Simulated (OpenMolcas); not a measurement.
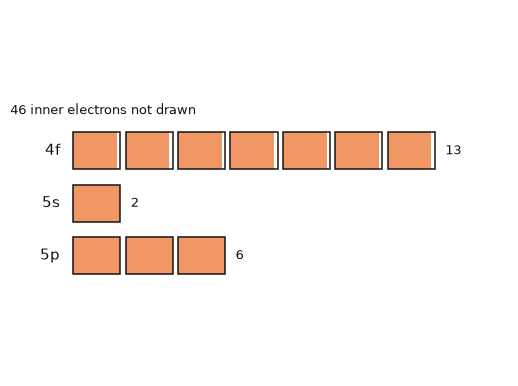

The outer shells of the leading configuration of the lowest level: a box for each of the 2l + 1 orbitals, shaded by the share of the shell that is filled, with the electron count at the right.

**Run report: Tm²⁺, multiconfigurational calculation**

Tm²⁺, among 6 point charges of −0.5 e at 2.25 Å, octahedron (Oh), whose field is part of the energies. Computed at this level: state-averaged SS-CASPT2, IPEA shift 0.25, imaginary shift 0.1 hartree, closed shells 5s 5p correlated, active space 13 electrons in the shell 4f, basis ANO-RCC-VDZP, DKH2 scalar Hamiltonian, spin-orbit coupling by RASSI with atomic mean-field integrals (OpenMolcas).

### Input file
```
&GATEWAY
Coord
1

Tm 0.0 0.0 0.0
Basis=ANO-RCC-VDZP
Group=XYZ
NoMove
AngMom=0.0 0.0 0.0
AMFI
XField
3 Angstrom 0
2.250000 0.000000 0.000000 -0.500000
0.000000 2.250000 0.000000 -0.500000
0.000000 0.000000 2.250000 -0.500000
&SEWARD
&RASSCF
FileOrb=start.orb
Symmetry=2
Spin=2
nActEl=13 0 0
Inactive=15 12
Ras2=0 7
CIRoot=7 7 1
SDav=7
CIMx=300
Iter=120 100
PrWF=0.3
OrbListing=Nothing
MaxOrb=0
>>> COPY $Project.JobIph JOB001
&RASSI
NrOfJobIphs=1 7
1 2 3 4 5 6 7
IphNames
JOB001
EJob
SpinOrbit
DIPRint=1.0
SOCoupling=1000.0
Subsets=2
Property=9
'ANGMOM' 1 'ANGMOM' 2 'ANGMOM' 3 'MLTPL  1' 1 'MLTPL  1' 2 'MLTPL  1' 3
'AMFI' 1 'AMFI' 2 'AMFI' 3
SOProperty=3
'ANGMOM' 1 'ANGMOM' 2 'ANGMOM' 3
>>> COPY JOB001 $Project.JobIph
&CASPT2
Multistate=7 1 2 3 4 5 6 7
NoMult
Frozen=14 9
IPEA=0.25
Imaginary=0.1
MaxIter=60
WThr=0.0 0.3 0.05
PrWF=0.5
NoMix
```

The file start.orb holds starting orbitals from an earlier step. A driver script formed the levels outside the program, from RASSI's spin-orbit matrix and the CASPT2 energies (for multi-state variants, the effective Hamiltonian), averaged over the components of each term or state. The log and the time are those of the CASPT2 step.

### The program's output (extracts)
```
--- CASPT2 ---
Orbital specifications:
      -----------------------

      Symmetry species                           1   2
                                                ag  au
      Frozen orbitals                           14   9
      Inactive orbitals                          1   3
      Active orbitals                            0   7
      Secondary orbitals                        21  13
      Deleted orbitals                           0   0
      Number of basis functions                 36  32
Type of calculation                        SS-CASPT2
      Fock operator                              state-specific
      IPEA shift                                 0.25
      Real shift                                 0.00
      Imaginary shift                            0.10
      The input orbitals will be transformed to quasi-canonical
Reference energy:      -13555.5099575280
      E2 (Non-variational):      -1.0160993001
      Shift correction:          -0.0003267930
      E2 (Variational):          -1.0164260931
      Total energy:          -13556.5263836211
      Residual norm:              0.0000000405
      Reference weight:           0.86292
      Contributions to the CASPT2 correlation energy
      Active & Virtual Only:         -0.5626474255
      One Inactive Excited:          -0.3086521418
      Two Inactive Excited:          -0.1447997328
Reference energy:      -13555.5099575280
      E2 (Non-variational):      -1.0160086593
      Shift correction:          -0.0003254915
      E2 (Variational):          -1.0163341508
      Total energy:          -13556.5262916788
      Residual norm:              0.0000009135
      Reference weight:           0.86297
      Contributions to the CASPT2 correlation energy
      Active & Virtual Only:         -0.5626114920
      One Inactive Excited:          -0.3085884897
      Two Inactive Excited:          -0.1448086776
::    CASPT2 Root  1     Total energy: -13556.52638362
::    CASPT2 Root  2     Total energy: -13556.52629168
::    CASPT2 Root  3     Total energy: -13556.52629267
::    CASPT2 Root  4     Total energy: -13556.52577983
::    CASPT2 Root  5     Total energy: -13556.52573897
::    CASPT2 Root  6     Total energy: -13556.52563498
::    CASPT2 Root  7     Total energy: -13556.52460642
```

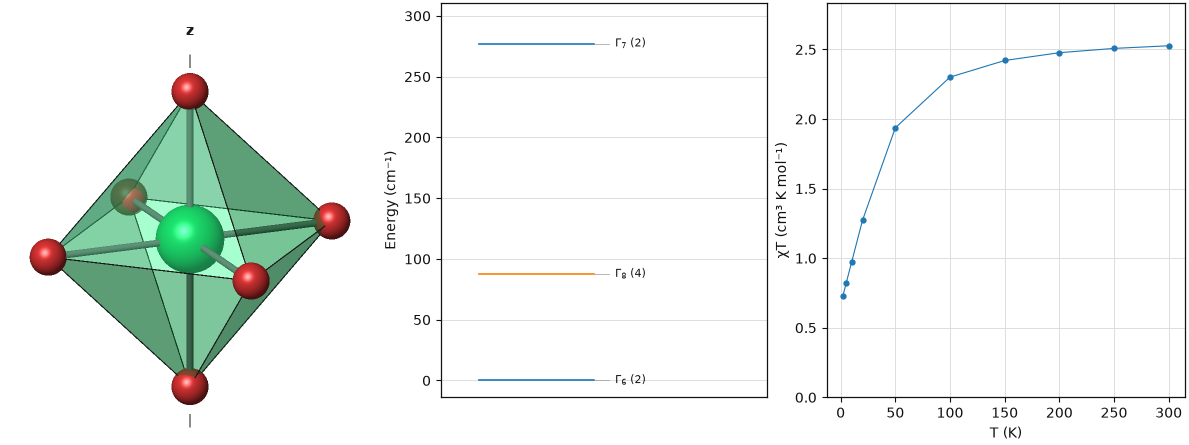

Tm²⁺ (4f¹³) among 6 point charges of −0.5 e at 2.25 Å, arranged as: octahedron (Oh), with its levels and susceptibility. Labels give the representation in O, Td, D4 or D3 as the site allows (double group for half-integer spin) where it could be assigned and, in brackets, the degeneracy; spin-free states, where drawn, share the zero of the spin-orbit levels. Powder susceptibility by Van Vleck's formula. The ground level is Γ₆, a Kramers doublet, 100 % from states of spin multiplicity 2, effective J = 3.50, with |mJ| = 1/2 the largest share (58 %). Its principal g values are 2.67, 2.67 and 2.67, isotropic. The next level lies at 87 cm⁻¹ (Γ₈). The lowest J multiplet spreads over 277 cm⁻¹. χT is 0.728 cm³ K mol⁻¹ at 2 K and 2.53 at 300 K, an effective moment of 4.50 μB.

### Key numbers

```
                                 quantity                      value
                                  outcome                  converged
      energy of the lowest spin-free term       −13556.52632 hartree
    energy of the lowest spin-orbit level       −13556.54359 hartree
                CASPT2 correlation energy            −1.0164 hartree
largest spread among components of a term                  31.8 cm⁻¹
                  lowest reference weight                      0.863
                                 hardware  1 CPU thread, shared host
                                wall time                      3.7 s
```

### Notes

Caveats: point charges have no covalency.
